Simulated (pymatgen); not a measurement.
# Diffraction lines of LaPd₂Ge₂

LaPd₂Ge₂ is tetragonal, space group I4/mmm (No. 139). The neutron powder pattern was calculated from the crystal structure from 0° to 90° for neutrons of 1.494 Å (kinematic theory, the nuclei alone scatter, B factors of 0.6 to 0.9 Å²). Only the 25 strongest lines are included.

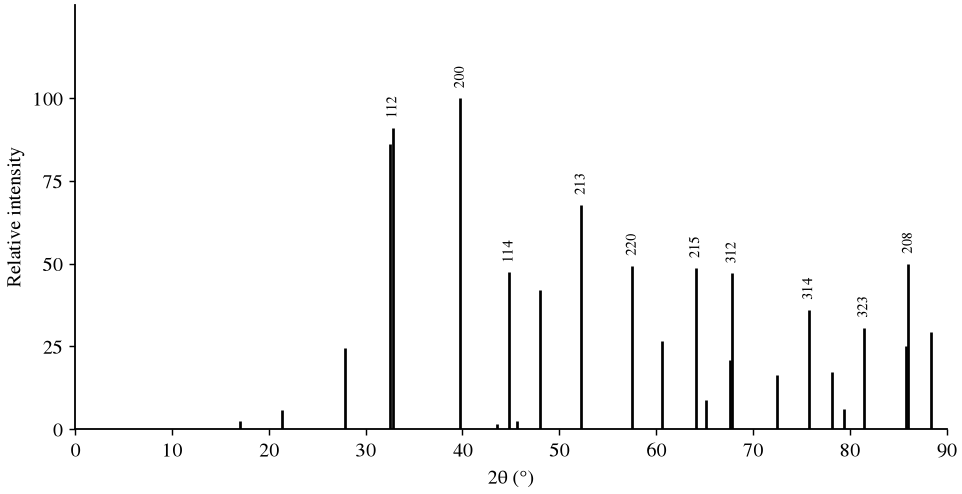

## Exercises

1. What d belongs to the highest line, at 2θ = 39.80°?
2. Where would the line at 88.44° stand with neutrons of 1.8 Å?
3. (200) stands at 39.80° and (008) at 72.52°. What are a and c of this tetragonal cell?

## Answers

1. d = λ / (2 sin θ) = 1.4940 / (2 × sin 19.900°) = 2.195 Å; the planes are (200).
2. The spacing stays at 1.071 Å, so sin θ = 1.8 / (2 × 1.071) = 0.8403 and 2θ = 114.3°.
3. (200) gives a = d√(h² + k²) = 2.195 × 2.000 = 4.39 Å; (008) gives c = 8d = 8 × 1.263 = 10.10 Å.

Run time: 1.5 s on 1 thread of Arm Neoverse V1, shared host (pymatgen, neutron powder pattern, LaGe2Pd2).
